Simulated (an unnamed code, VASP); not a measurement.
## Ga2O3 (amorphous Ga2O3): VASP beside the unnamed code

Wanted: the spread between two codes on one cell, functional and k mesh. The structure shown is frame 186 of the unnamed code's trajectory.

Program: the unnamed code. Level of theory: plane waves, with VASP 6.6.1 beside it; single point at PBE. Results are calculated unless marked as measured.

## (1) Set-up

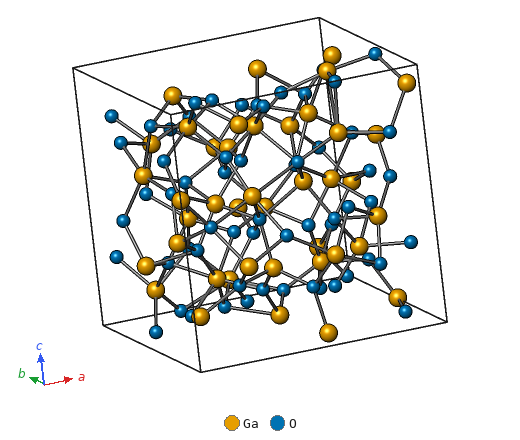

The cell as given, from a free direction (gallium orange, oxygen blue). Some periodic images of atoms are drawn too.

The cell holds 100 atoms: 40 Ga and 60 O. Cell: a = 10.056 Å, b = 10.056 Å, c = 10.056 Å, α = 90.0°, β = 90.0°, γ = 90.0°. As first built, before any earlier steps moved the atoms: 100 atoms (40 Fe, 60 O) placed at random at 4.44 g/cm^3, melted at 5000 K for 10 ps at fixed volume with the Morse and Coulomb pair potential with partial charges (Pedone, Malavasi, Menziani, Cormack and Segre, J. Phys. Chem. B 110, 11780 (2006)). Quenched from 5000 K to 300 K at 200 K/ps and fixed volume, held 10 ps at zero pressure, then minimised at fixed cell. Then Fe was replaced by Ga and the cell scaled by 1.003 (the potential has no terms for the new elements, so the cell is a start for a DFT relaxation).

## (2) the unnamed code: dynamics, PBE

The unnamed code runs on its default PAW (the set named soft_2) files.

This run makes the geometry at which the two programs are then compared.

File input.yaml:

```yaml
crystal:
  lattice:
    - [10.05578, 0.0, 0.0]
    - [0.0, 10.05578, 0.0]
    - [0.0, 0.0, 10.05578]
  atoms:
    - { symbol: Ga, position: [0.61396, 0.10328, 0.06539] }
    - { symbol: Ga, position: [0.80453, 0.86406, 0.63278] }
    - { symbol: Ga, position: [0.92691, 0.33734, 0.64869] }
    - { symbol: Ga, position: [0.5072, 0.48962, 0.0223] }
    - { symbol: Ga, position: [0.72167, 0.55081, 0.77009] }
    - { symbol: Ga, position: [0.97923, 0.11581, 0.90678] }
    - { symbol: Ga, position: [0.45965, 0.3118, 0.80366] }
    - { symbol: Ga, position: [0.30507, 0.73795, 0.42522] }
    - { symbol: Ga, position: [0.98509, 0.51412, 0.00398] }
    - { symbol: Ga, position: [0.17098, 0.83478, 0.12774] }
    - { symbol: Ga, position: [0.52266, 0.92588, 0.6114] }
    - { symbol: Ga, position: [0.69921, 0.10757, 0.76416] }
    - { symbol: Ga, position: [0.76808, 0.32826, 0.94765] }
    - { symbol: Ga, position: [0.78815, 0.36192, 0.2676] }
    - { symbol: Ga, position: [0.81617, 0.10179, 0.41131] }
    - { symbol: Ga, position: [0.0365, 0.0633, 0.63662] }
    - { symbol: Ga, position: [0.02174, 0.55149, 0.31715] }
    - { symbol: Ga, position: [0.57662, 0.65336, 0.42326] }
    - { symbol: Ga, position: [0.35485, 0.14166, 0.58927] }
    - { symbol: Ga, position: [0.31219, 0.06097, 0.89485] }
    - { symbol: Ga, position: [0.95655, 0.81844, 0.88643] }
    - { symbol: Ga, position: [0.23222, 0.60595, 0.94175] }
    - { symbol: Ga, position: [0.10274, 0.26062, 0.13398] }
    - { symbol: Ga, position: [0.75343, 0.66384, 0.17054] }
    - { symbol: Ga, position: [0.02424, 0.81732, 0.40781] }
    - { symbol: Ga, position: [0.29064, 0.44063, 0.5083] }
    - { symbol: Ga, position: [0.89222, 0.92355, 0.16426] }
    - { symbol: Ga, position: [0.22335, 0.84943, 0.70551] }
    - { symbol: Ga, position: [0.41917, 0.62072, 0.69969] }
    - { symbol: Ga, position: [0.0659, 0.59088, 0.66037] }
[... 64 atom lines left out ...]
    - { symbol: O, position: [0.90386, 0.51227, 0.17841] }
    - { symbol: O, position: [0.65247, 0.49725, 0.5741] }
    - { symbol: O, position: [0.771, 0.28402, 0.74148] }
    - { symbol: O, position: [0.42282, 0.43897, 0.64798] }
    - { symbol: O, position: [0.57424, 0.91627, 0.02773] }
    - { symbol: O, position: [0.41842, 0.40084, 0.16316] }
kpoints:
  mp_grid: { grid: [1, 1, 1] }
hamiltonian:
  xc: pbe
scf:
  occupations: { method: fixed }
output:
  forces: true
md:
  timestep: 1.0
  n_steps: 186
  ensemble: nvt_nose_hoover
  temperature: 300
  initial_velocities: maxwell_boltzmann
  seed: 4918
```

Command:

```
$ dft run input.yaml --threads 4 --pin off --max-ram 8192MiB --backend cpu --events-out ev --progress --plain --runs-dir out
```

Numbers of over 12 decimals in the logs are rounded to 6 here.

The log of the run:

```text
Warning: md: disabling space-group detection — thermal motion breaks the input geometry's symmetry, so no spatial operation reduces the k-mesh or symmetrises the density; time reversal is kept, so that k and −k are solved as one point where they differ and the mesh holds both, and exact exchange and, on two spinor components, a DFT+U term hold to it where the run has them: on two components no moment then forms, and  [...]
Engine: dft, aarch64-unknown-linux-gnu
Pseudopotentials: kind: paw
Pseudopotential: Ga, paw, valence charge 13, recommended cutoff 420 eV (normal), Ga.paw
Pseudopotential: O, paw, valence charge 6, recommended cutoff 420 eV (normal), O.paw
Functional definition: PBE
  parameter kappa = 0.804
  parameter beta = 0.066725
  exchange = pbe_x(kappa = kappa, mu = beta*pi^2/3)
  correlation = pbe_c(beta = beta)
Crystal: 100 atoms, lattice volume = 1016.828 Å³
Basis set: ecut = 420 eV, 19933 PW (Γ), exchange–correlation on 144×144×144 points (8 copies of the dense FFT grid, shifted against one another)
Bands: 540, of which v1, the nominal top of the filled ones, is band 440 counted from 1 (439 counted from 0)
Symmetry: 1 space group operations
k-points: 1
Non-local potential: Ga, projectors of the file, l = 0: 2, l = 1: 2, l = 2: 3, l = 3: 1
Non-local potential: O, projectors of the file, l = 0: 2, l = 1: 2, l = 2: 1
PAW form: soft (Blöchl's): semilocal exchange-correlation on the pseudo side does not see the compensation charge
PAW one-centre angular grid: Ga, 590 points (default); XC on 64 Gauss nodes
PAW one-centre angular grid: O, 110 points (default); XC on 64 Gauss nodes
Initial density: superposition of atomic densities (neutral atoms: chi_scale 0, normalization atom), corrected by the library's trained network
Initial wavefunctions: pseudopotential atomic-orbital guess
Functional: x = pbe(κ = 0.804, μ = 0.219515), c = pbe(β = 0.066725)
SCF iter   1: F=—  HF=-185379.697955 eV  |F-HF|=—  |Δ(HF+E_count)|=         —  Δρ=2.78e-3  dr2=9.93e-2  ethr=1.77e-3  ⟨swp⟩=4.0  Hψ=1535  notcnv=0  defer=98
preconditioner: auto → Resta (q_TF=auto, 2.663 Å⁻¹)  ε∞=4.9  [insulator: Δε(μ)=1.536 eV  Ē_g=17.460 eV  n_scr=340 (ndim 8)  ℏωp=34.5 eV  f_vac=0.028  ε∞_Penn≈4.9]
SCF iter   2: F=—  HF=-185379.682545 eV  |F-HF|=—  |Δ(HF+E_count)|=   1.54e-2  Δρ=1.45e-3  dr2=1.86e-2  ethr=1.13e-5  ⟨swp⟩=2.0  Hψ=1029  notcnv=0  defer=98
SCF iter   3: F=—  HF=-185379.683352 eV  |F-HF|=—  |Δ(HF+E_count)|=   8.07e-4  Δρ=6.01e-4  dr2=5.54e-3  ethr=2.12e-6  ⟨swp⟩=2.0  Hψ=844  notcnv=0  defer=98
SCF iter   4: F=—  HF=-185379.683152 eV  |F-HF|=—  |Δ(HF+E_count)|=   2.00e-4  Δρ=1.92e-4  dr2=3.23e-4  ethr=6.29e-7  ⟨swp⟩=2.0  Hψ=631  notcnv=0  defer=98
SCF iter   5: F=—  HF=-185379.683195 eV  |F-HF|=—  |Δ(HF+E_count)|=   4.35e-5  Δρ=1.01e-4  dr2=8.95e-5  ethr=3.67e-8  ⟨swp⟩=2.0  Hψ=888  notcnv=0  defer=94
SCF iter   6: F=—  HF=-185379.684695 eV  |F-HF|=—  |Δ(HF+E_count)|=   1.50e-3  Δρ=2.79e-5  dr2=6.82e-6  ethr=1.02e-8  ⟨swp⟩=2.0  Hψ=927  notcnv=0  defer=92
SCF iter   7: F=—  HF=-185379.684697 eV  |F-HF|=—  |Δ(HF+E_count)|=   1.58e-6  Δρ=1.48e-5  dr2=1.96e-6  ethr=7.75e-10  ⟨swp⟩=2.0  Hψ=884  notcnv=0  defer=92
SCF iter   8: F=—  HF=-185379.684697 eV  |F-HF|=—  |Δ(HF+E_count)|=   5.16e-7  Δρ=5.17e-6  dr2=2.84e-7  ethr=2.22e-10  ⟨swp⟩=2.0  Hψ=836  notcnv=0  defer=92
SCF iter   9: F=-185379.684697 eV  HF=-185379.684698 eV  |F-HF|=4.74e-8  |Δ(HF+E_count)|=   1.75e-7  Δρ=3.18e-6  dr2=9.08e-8  ethr=1.14e-11  ⟨swp⟩=4.0  Hψ=1797  notcnv=0
SCF 1 converged in 9 iterations: F = -185379.684697 eV  dr2 = 9.08e-8
  greatest PAW one-centre occupation: 0.998 electrons in one spin orbital (limit 2), on the Ga atom at site 31 (counted from 0), in its partial waves of l = 2
md step     0: t =     0.00 fs  T =   300.0 K  F+E_penalty+E_count = -185379.68469750 eV  E_kin = 3.839022 eV  conserved = -185375.84567553 eV  (9 SCF iters)
[...]
md step   180: t =   180.00 fs  T =   322.9 K  F+E_penalty+E_count = -185379.12255774 eV  E_kin = 4.131528 eV  conserved = -185375.84399987 eV  (8 SCF iters)
md step   181: t =   181.00 fs  T =   321.3 K  F+E_penalty+E_count = -185379.10213028 eV  E_kin = 4.111777 eV  conserved = -185375.84406294 eV  (3 SCF iters)
md step   182: t =   182.00 fs  T =   319.0 K  F+E_penalty+E_count = -185379.07244277 eV  E_kin = 4.082725 eV  conserved = -185375.84409501 eV  (3 SCF iters)
md step   183: t =   183.00 fs  T =   316.0 K  F+E_penalty+E_count = -185379.03305746 eV  E_kin = 4.043952 eV  conserved = -185375.84408601 eV  (3 SCF iters)
md step   184: t =   184.00 fs  T =   312.2 K  F+E_penalty+E_count = -185378.98419123 eV  E_kin = 3.995687 eV  conserved = -185375.84403161 eV  (3 SCF iters)
md step   185: t =   185.00 fs  T =   307.8 K  F+E_penalty+E_count = -185378.92678420 eV  E_kin = 3.938879 eV  conserved = -185375.84393350 eV  (2 SCF iters)
[...]
md step   186: t =   186.00 fs  T =   302.8 K  F+E_penalty+E_count = -185378.86250229 eV  E_kin = 3.875205 eV  conserved = -185375.84379288 eV  (8 SCF iters)
SCF converged after 8 iterations
Free energy (F): -185378.862502 eV
Harris-Foulkes:  -185378.862502 eV  (|F-HF|=5.82e-9)
Internal energy: -185378.862502 eV  (E = F + TS)
E sigma→0 (E₀):  -185378.862502 eV
Fermi energy:    9.125606 eV
--- Per-component energies (eV) ---
  E_band       = -570.985825
  E_kinetic    = 15242.569115
  E_local      = -90986.577313  (includes V_loc(G=0)·N_el)
  E_nonlocal   = 20217.555296
  E_hartree    = 41058.735251
  E_xc         = -7138.490019
  E_vxc        = -7921.437280  (∫ρ·V_xc dr)
  E_paw        = -89427.351487  (= ΣΔE_a)
  E_vpaw       = -19240.710027  (= ΣTr[D̂ρ^β])
  E_aug_tail   = 0.143551  (compensation charges beyond the density's cutoff)
  E_ewald      = -74345.446896
  E_smearing   = -0.000000  (= −TS)
  E_closure    = -0.000000  (closes the sum)
  Σ components = -185378.862502   (vs F -185378.862502, Δ=0.00e0)
--- Forces (eV/Å), atoms counted from 1 ---
  atom   1  Ga    -0.30415062     0.53832246    -0.14670013
  atom   2  Ga     0.31325337     0.09846354     0.04451529
  atom   3  Ga    -0.78605906     0.75811430    -0.90385035
  atom   4  Ga    -0.26159400     0.31318705     0.70122056
  atom   5  Ga    -1.94273002     0.80709358     0.02566052
  atom   6  Ga    -0.58193594     0.40448342     0.56163141
  atom   7  Ga     0.85015632    -0.12341553    -0.44745732
  atom   8  Ga    -0.10732435     0.50329765     0.18884932
  atom   9  Ga    -0.05845061     0.13165849    -1.25570666
  atom  10  Ga    -0.20902516     0.25083134     0.33530184
  atom  11  Ga     0.09833703    -0.40695884     0.56036861
  atom  12  Ga     0.43650457     0.03931571     0.19652949
  atom  13  Ga     0.08035761     0.51765429    -0.18137573
  atom  14  Ga    -0.22929531     1.12656226     0.18412103
  atom  15  Ga     0.74928644    -0.35539377     1.22868779
  atom  16  Ga    -0.38236202    -0.37984348    -1.59473467
  atom  17  Ga     0.20854614    -0.35834437     0.34101504
  atom  18  Ga     0.22404467     0.33387562     0.14622838
  atom  19  Ga    -0.14531339    -0.17463936    -0.81045439
  atom  20  Ga     0.76439463     1.14450823    -0.74127359
  atom  21  Ga     1.19353369     0.24226891     0.30206118
  atom  22  Ga     0.43995173     0.27492947     0.14192111
  atom  23  Ga     1.20068508    -0.68364016    -0.39614592
  atom  24  Ga     0.86225205    -0.29791247     1.05362432
[...]
atom  93  O      1.34607494    -0.33473726     0.79687230
  atom  94  O     -1.13170718    -0.43473851    -0.57214947
  atom  95  O      0.16106695     0.66694392     0.41126965
  atom  96  O      1.32907241     0.35984959    -0.12851777
  atom  97  O      0.83357964     0.44855504     0.42276271
  atom  98  O     -0.24307449    -1.81706680     0.09216126
  atom  99  O      0.27358999     0.04834751    -0.21379707
  atom 100  O     -0.05202355     1.14601971    -0.80621459
  max |Σ_I F_I| component: 3.60e-5 eV/Å
--- MD trajectory: 186 steps, t = 0.0 → 186.0 fs ---
  final state: T = 302.8 K   F+E_penalty+E_count = -185378.86250229 eV   E_kin = 3.875205 eV
  conserved energy: peak-to-peak 3.506e-3 eV (3.506e-5 eV/atom) over 186.0 fs
```

It took 54 min on 4 threads of Arm Neoverse N1, shared host; peak memory 1.9 GiB.

## (3) VASP: single point, PBE

The same cell, functional and mesh now go to VASP, with its own data sets and cutoff.

Lines of VASP's logs that name or quote its potential files are left out.

File INCAR:

```
SYSTEM = Ga2O3
PREC = Accurate
ENCUT = 520
EDIFF = 1E-05
NELM = 100
ISMEAR = 0
SIGMA = 0.01
LREAL = Auto
ALGO = Fast
GGA = PE
NBANDS = 510
LORBIT = 11
LWAVE = .FALSE.
LCHARG = .FALSE.
ISIF = 2
```

File POSCAR:

```
Ga2O3
1.0
   10.0557800000      0.0000000000      0.0000000000
    0.0000000000     10.0557800000      0.0000000000
    0.0000000000      0.0000000000     10.0557800000
Ga O
40 60
Direct
    0.5536616752      0.0786313941      0.0306987623
    0.7877061750      0.8739650231      0.6443756725
    0.9311858454      0.3392775100      0.6805638150
    0.5179707591      0.4864068227      0.0330655603
    0.7491114563      0.5522893301      0.7596327684
    0.9921259216      0.1113687849      0.9090393783
    0.4448188007      0.3233065958      0.8107476496
    0.2881427398      0.7263384839      0.4094461096
    0.9897989017      0.4759849559      0.0100539192
    0.1628118356      0.8293240306      0.1368267802
    0.5095377982      0.9525168609      0.6003114627
    0.6988418601      0.1155952099      0.7727794363
    0.7579024203      0.3203331815      0.9632867863
    0.8091068023      0.3324157848      0.2710580383
    0.8142680130      0.1070628037      0.4288677755
    0.0280435730      0.0742756902      0.6476275336
    0.0298932554      0.5398288348      0.3085489142
    0.5845891617      0.6928154753      0.4015998759
    0.3441304404      0.1589931363      0.5869559597
    0.2795904445      0.0386146077      0.8995721863
    0.9565145618      0.7886807388      0.8994627965
    0.2429945763      0.6153078130      0.9136735291
    0.1130692994      0.2411946164      0.1500331153
    0.7662558250      0.6493877153      0.1622449974
    0.9895085215      0.8254953867      0.3980795125
    0.3016175772      0.4519689174      0.5126902140
    0.8633442657      0.9265119165      0.1487602155
    0.2192569845      0.8444397153      0.6896730040
    0.4469867081      0.6381404526      0.6685011009
    0.0794468455      0.5898697068      0.6404376389
[... 64 atom lines left out ...]
    0.9110978959      0.5268611684      0.1654173023
    0.6557024915      0.5026064612      0.5852455006
    0.7598813817      0.2940597348      0.7389978699
    0.4268689251      0.4636239059      0.6543500355
    0.5453182150      0.8966385502      0.0062053864
    0.4276744320      0.3898553867      0.1680824362
```

File KPOINTS:

```
Automatic mesh
0
Gamma
1 1 1
0 0 0
```

PAW data sets: Ga_d and O (PBE family, release 64).

Command:

```
$ export OMP_NUM_THREADS=5
$ mpirun -np 1 vasp_gam
```

The log of the run:

```text
[banner, memory and clock lines left out]
running    1 mpi-ranks, on    1 nodes
[...]
Offloading initialized ...    1 GPUs detected
[...]
LDA part: xc-table for (Slater+PW92), standard interpolation
 POSCAR, INCAR and KPOINTS ok, starting setup
[...]
entering main loop
       N       E                     dE             d eps       ncg     rms          rms(c)
DAV:   1     0.262467486537E+05    0.26247E+05   -0.30071E+05  1052   0.374E+03
DAV:   2     0.635923688752E+04   -0.19888E+05   -0.18848E+05  1020   0.109E+03
DAV:   3     0.323059062645E+03   -0.60362E+04   -0.57221E+04  1284   0.403E+02
DAV:   4    -0.581593413740E+03   -0.90465E+03   -0.88044E+03  1192   0.163E+02
[...]
RMM:  18    -0.573979172876E+03   -0.19949E-04   -0.23228E-04  1162   0.154E-02    0.547E-03
RMM:  19    -0.573979182697E+03   -0.98210E-05   -0.10392E-04  1124   0.113E-02    0.189E-03
RMM:  20    -0.573979187372E+03   -0.46754E-05   -0.42534E-05   998   0.753E-03
   1 F= -.57397919E+03 E0= -.57397919E+03  d E =-.426397E-39
```

Parts of OUTCAR (step 3):

```text
  Total       83.9722433     71.6524105     69.2942556     -4.8611649      1.1590146    -13.7045286
  in kB      132.3119433    112.9000406    109.1843836     -7.6595568      1.8262162    -21.5937164
  external PRESSURE =     118.1321225 kB  Pullay stress =       0.0000000 kB

 POSITION                                       TOTAL-FORCE (eV/Angst)
 -----------------------------------------------------------------------------------
      5.56750      0.79070      0.30870        -0.307567      0.524802     -0.131897
      7.92100      8.78840      6.47970         0.317469      0.092971      0.037854
      9.36380      3.41170      6.84360        -0.762814      0.756914     -0.891500
      5.20860      4.89120      0.33250        -0.265848      0.310907      0.706223
      7.53290      5.55370      7.63870        -1.964683      0.808087      0.040946
      9.97660      1.11990      9.14110        -0.607830      0.375263      0.584242
[...]
0.65970      9.50420      2.64300         1.165557     -0.478398      0.015199
      1.70080      1.81530      9.85240         0.008795     -0.449387      0.046087
      9.82118      9.67170      0.08460         0.461318     -0.498463     -0.113575
      9.85230      2.36490      2.73050        -0.582298     -0.737144      0.673883
      7.10130      5.79070      3.30540        -0.173769     -0.186598      0.129364
      9.48370      2.83940      0.00520        -0.358753     -0.298027      0.107911
      3.57370      9.96620      6.97320        -0.436576     -0.217842      0.248295
[...]
-----------------------------------------------------------------------------------
    total drift:                               -0.002262     -0.018796     -0.007616

  FREE ENERGIE OF THE ION-ELECTRON SYSTEM (eV)
  ---------------------------------------------------
  free  energy   TOTEN  =      -573.9791873722 eV

  energy  without entropy=     -573.9791873722  energy(sigma->0) =     -573.97918737

[... 3 further parts left out ...]
[key lines of the parts left out:]
E-fermi :   4.7840
```

The run ends at a pressure of 11.81 GPa, with forces up to 2.1 eV/Å.

## (4) Differences

Known differences besides the PAW data sets themselves: fixed occupations in the unnamed code, narrow Gaussian smearing in VASP; the cutoff is 420 eV in the unnamed code and 520 eV in VASP (PREC = Accurate, projectors in real space); VASP leaves aspherical gradient terms in its spheres out (LASPH is not set), the unnamed code keeps them. Total energies have different zeros and are not compared.

Forces on 10 of the 100 atoms, picked by the larger force of the two programs (eV/Å; atoms numbered as in POSCAR):

```tsv
atom	unnamed code x, y, z	VASP x, y, z
Ga5	-1.943, 0.807, 0.026	-1.965, 0.808, 0.041
Ga16	-0.382, -0.380, -1.595	-0.359, -0.414, -1.635
Ga20	0.764, 1.145, -0.741	0.793, 1.111, -0.741
Ga29	0.768, 0.788, 1.798	0.797, 0.758, 1.810
Ga35	-1.080, -0.939, 1.050	-1.054, -0.903, 0.997
O49	1.584, -0.317, 0.170	1.605, -0.343, 0.157
O52	-1.696, 0.154, -0.173	-1.735, 0.120, -0.175
O60	-0.983, 1.457, -0.307	-0.977, 1.482, -0.299
O93	1.346, -0.335, 0.797	1.350, -0.309, 0.807
O98	-0.243, -1.817, 0.092	-0.215, -1.831, 0.112
```

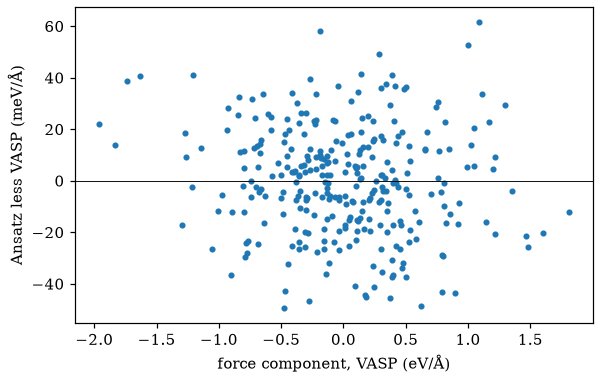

Difference of the force components against their size.

The forces differ by 21 meV/Å r.m.s., which is 3.6 % of the r.m.s. force of 0.60 eV/Å (both taken over all components).

## (5) Looking for the cause

The difference is large enough to ask for its cause, so further runs change the set-up of one program at a time, as the table lists.

```tsv
run	r.m.s. force difference (% of the r.m.s. force)
as above	3.6
VASP with the data sets Ga_d_GW and O_GW and a cutoff of 670 eV	2.4
VASP with the data sets Ga_h and O_h and a cutoff of 1230 eV	2.6
```

## (6) Results

| Quantity | Value |
| --- | --- |
| r.m.s. force difference (single point, PBE) | 3.6 % of the r.m.s. force |

The r.m.s. force difference is 3.6 % of the r.m.s. force (single point, PBE), beyond the 3 % picked in this series as the mark of a large difference. For single point, PBE: VASP with the data sets Ga_d_GW and O_GW and a cutoff of 670 eV cuts the r.m.s. force difference from 3.6 to 2.4 % of the r.m.s. force; whether that points to the cause isn't shown. Differences of this kind measure data sets and numerical settings, not the functional's error against experiment.

[Lines on the potential files, build, host, timing and source positions are cut from VASP's logs without a mark.]

[Logs are printed without paths, hosts, clocks, repeated set-up lines and the standing remarks that a program may print on its own settings, such as how far it seeks lower states.]

[Hosts, paths, dates, database ids (printed as entryN), source tags and the programs' standing remarks are cut or masked in the printed files.]
